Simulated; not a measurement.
Run report: FePt, single-point calculation (part 1 of 2)

System: FePt (P4/mmm, 8 atoms in the cell).
Method: DFT PBE, scalar-relativistic, plane waves, PAW, spin-polarised.

The structure derives from an entry of the Crystallography Open Database. It belongs to a series of runs on one base structure; here: the relaxed cell repeated 4 times. Figures and captions count atoms from 1; the log counts them from 0 in places.

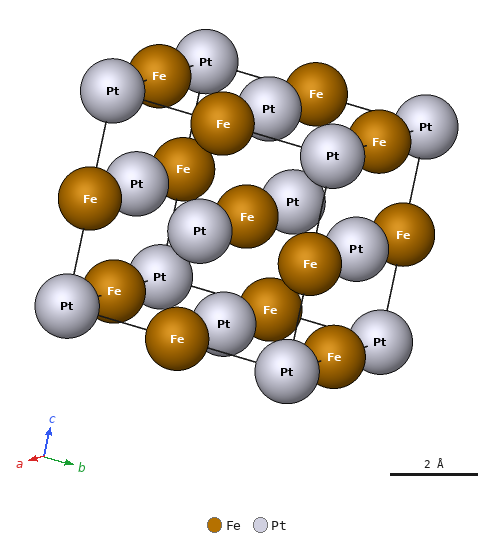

**Figure 1.** The structure (spheres-only view of the cell of the calculation, seen slightly off an axis). An atom can appear more than once, as a periodic image.

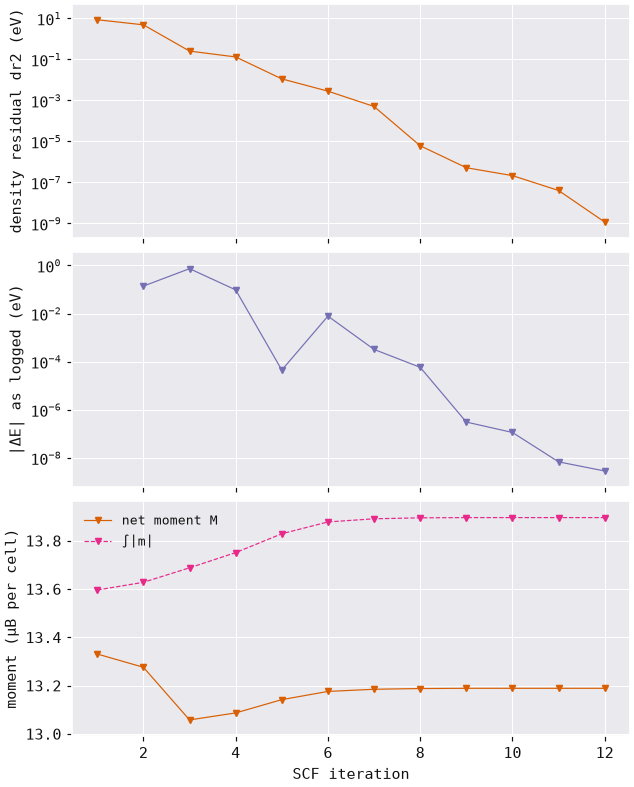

**Figure 2.** Convergence of the self-consistent field: density residual dr2, size of the energy change and magnetic moment against the SCF iteration. The residual falls at every step. The net moment goes from 13.3 to 13.2 μB per cell.

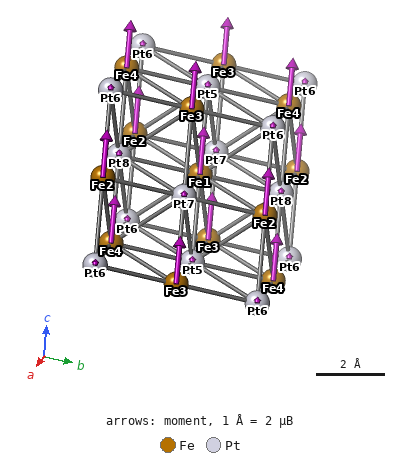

**Figure 3.** Magnetic moments of the sites as pink arrows (ball-and-stick view of the cell of the calculation, seen slightly off an axis; atoms are numbered from 1 in the order of the input); small moments hardly show. The run is collinear, so the axis drawn is arbitrary. Site moments: all 4 Fe atoms (2.98 μB); all 4 Pt atoms (0.38 μB). They are counted near the atoms and needn't add up to the moment of the cell.

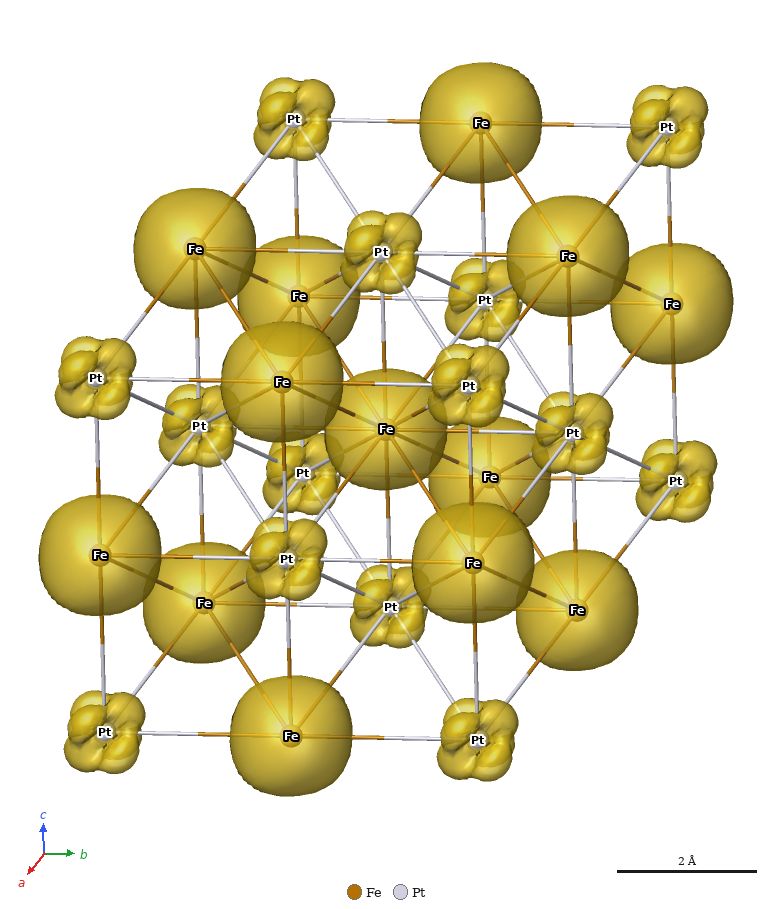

**Figure 4.** Isosurfaces of the magnetisation density (up minus down) at +0.15 (yellow) and −0.15 e/Å³ (cyan), seen at an oblique angle. Sticks mark near contacts. The outline is the calculation cell. The cell of the calculation (8 atoms) carries 13.2 μB net. Only one sign reaches the isovalue. The fields are those of the smooth PAW valence density.

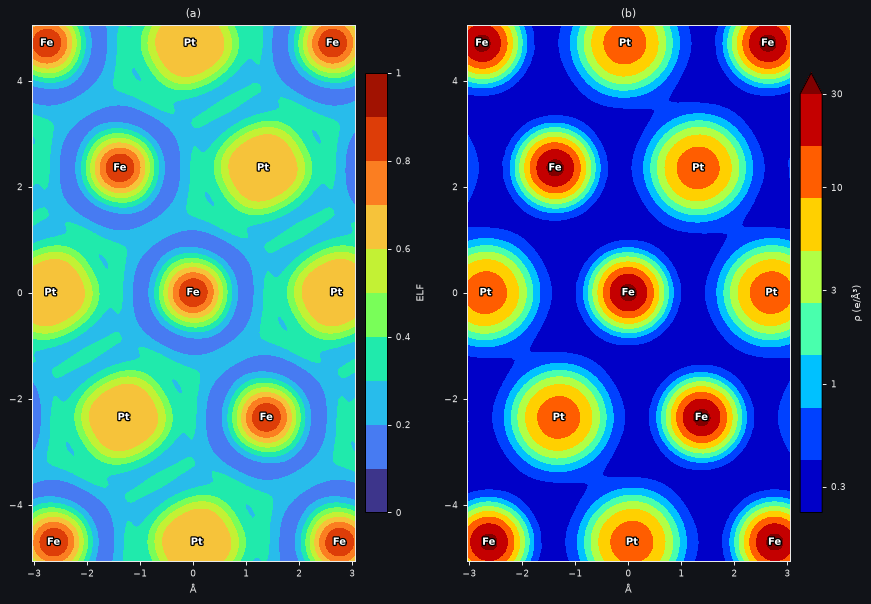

**Figure 5.** (a) electron localisation function; (b) valence pseudo-density on the (11̄0) plane of the calculation cell. Atoms in the plane: Fe and Pt. Fe–Pt (2.70 Å): ρ at the midpoint is about 0.34 e/Å³; the ELF is about 0.30 at the midpoint; no shared electron pair. Fe–Fe (2.73 Å): ρ is about 0.24 e/Å³ halfway; the ELF is about 0.25 at the midpoint; no shared electron pair. Pt–Pt (2.73 Å): ρ is about 0.42 e/Å³ halfway; the ELF is about 0.30 at the midpoint; no shared electron pair. Away from the nuclei the density in this plane falls to 0.22 e/Å³ at its lowest. The strong features right at Fe and Pt lie inside the PAW spheres (semicore, d or f shells) and say nothing about bonding.

The input that produced these results follows, with the program's output.

### Input
```yaml
crystal:
  lattice:
    - [-2.7288184736, 2.7288184736, -3.7663822927]
    - [-2.7288184736, -2.7288184736, 3.7663822927]
    - [2.7288184736, 2.7288184736, 3.7663822927]
  atoms:
    - { symbol: Fe, position: [0.5, 0.5, 0.5], spin: 3.28 }
    - { symbol: Fe, position: [0.0, 1.0, 0.5], spin: 3.28 }
    - { symbol: Fe, position: [0.0, 0.5, 0.0], spin: 3.28 }
    - { symbol: Fe, position: [0.5, 1.0, 0.0], spin: 3.28 }
    - { symbol: Pt, position: [0.5, 0.5, 0.0], spin: 0.42 }
    - { symbol: Pt, position: [0.0, 1.0, 0.0], spin: 0.42 }
    - { symbol: Pt, position: [0.0, 0.5, 0.5], spin: 0.42 }
    - { symbol: Pt, position: [0.5, 1.0, 0.5], spin: 0.42 }
basis:
  ecutwfc: 420
kpoints:
  mp_grid: { grid: [10, 10, 10] }
hamiltonian:
  xc: pbe
scf:
  occupations: { method: gaussian, width: 0.15 }
output:
  forces: true
  stress: true
  eigenvalues: true
  populations: true
  write_density: true
  write_potential: true
  elf: true
  volumetric_format: npy
magnetization:
  spin_polarized: true
```

Run as:
```bash
dft run input.yaml --threads 2 --pin off --max-ram 5120MiB --backend cpu --events-out ev --progress --plain --runs-dir out
```

### Output
```
Engine: dft, aarch64-unknown-linux-gnu
Pseudopotentials: kind: paw
Pseudopotential: Fe, paw, valence charge 16, recommended cutoff 420 eV (normal), Fe.paw
Pseudopotential: Pt, paw, valence charge 18, recommended cutoff 420 eV (normal), Pt.paw
Functional definition: PBE
  parameter kappa = 0.804
  parameter beta = 0.06672455060314922
  exchange = pbe_x(kappa = kappa, mu = beta*pi^2/3)
  correlation = pbe_c(beta = beta)
Crystal: 8 atoms, lattice volume = 112.185 Å³
Basis set: ecut = 420 eV, 2157 PW (Γ), exchange–correlation on 80×80×80 points (8 copies of the dense FFT grid, shifted against one another)
Bands: 91, of which v1, the nominal top of the filled ones, is band 68 counted from 1 (67 counted from 0)
Symmetry: 64 space group operations
Space group: P4/mmm (ITA 123), of the structure as read, at distance tolerance 4.8e-5 Å
Magnetic group: BNS 123.339 (UNI 999), of the structure as read, at distance tolerance 4.8e-5 Å
k-points: 102 of 1000
Non-local potential: Fe, projectors of the file, l = 0: 3, l = 1: 2, l = 2: 3, l = 3: 1
Non-local potential: Pt, projectors of the file, l = 0: 3, l = 1: 2, l = 2: 2, l = 3: 1
PAW form: soft (Blöchl's): semilocal exchange-correlation on the pseudo side does not see the compensation charge
PAW one-centre angular grid: Fe, 590 points (default); XC on 64 Gauss nodes
PAW one-centre angular grid: Pt, 590 points (default); XC on 64 Gauss nodes
Initial density: superposition of atomic densities (chi_scale 0.1, normalization cell)
Starting moments: Σ|m| = 14.8 μB on 8 of 8 sites
Initial wavefunctions: pseudopotential atomic-orbital guess
Functional: x = pbe(κ = 0.804, μ = 0.2195149727645171), c = pbe(β = 0.06672455060314922)
```

The PBE single point behind this (8 atoms in its input) took 1.8 min on 2 threads of Arm Neoverse V2, with a peak memory of 1.5 GiB. The host was shared with other jobs. The program was a development build.
